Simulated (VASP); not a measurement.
# The crystal structure of EuMn₂P₂

EuMn₂P₂ in the trigonal space group P3̄m1; a = 3.683 Å and c = 6.669 Å. This is the relaxed structure, by LDA in VASP.

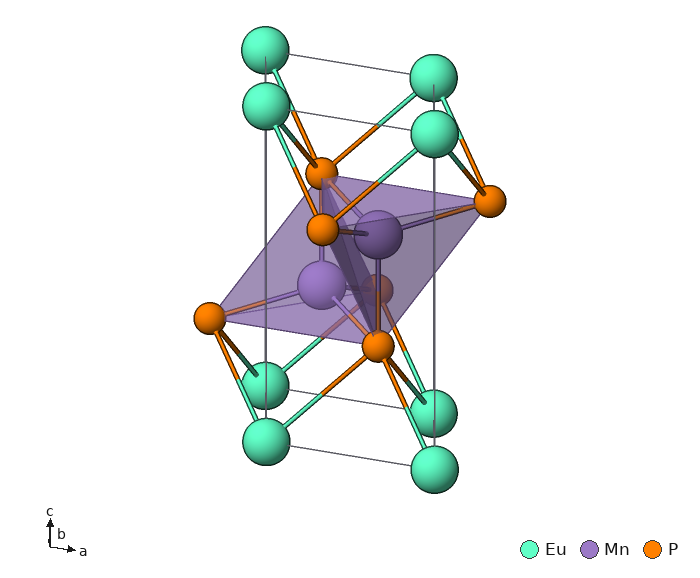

The Mn atoms sit inside the shaded polyhedra. The frame is the conventional cell. Atoms beyond the cell are drawn where they complete the neighbours of those inside.

Around each Eu lie six P, at the corners of a distorted octahedron, 2.85 Å away. Each Mn has four P neighbours, 2.21–2.23 Å away, at the corners of a tetrahedron. The EuP₆ octahedra share edges with one another. The MnP₄ tetrahedra share edges and corners with one another. Each P is bound to three Eu and four Mn. The bonds link all atoms into one three-dimensional net.

The conventional cell holds 1 formula unit in 78.3 Å³, which makes a density of 6.86 g/cm³.

Cost of the run (VASP, cell relaxation, LDA, spin-polarised, EuMn2P2, 5 atoms, k-mesh 6×6×4, cutoff 450 eV): 24 min of wall time on 4 MPI ranks of AMD EPYC 7R43 (Zen 3), shared host.
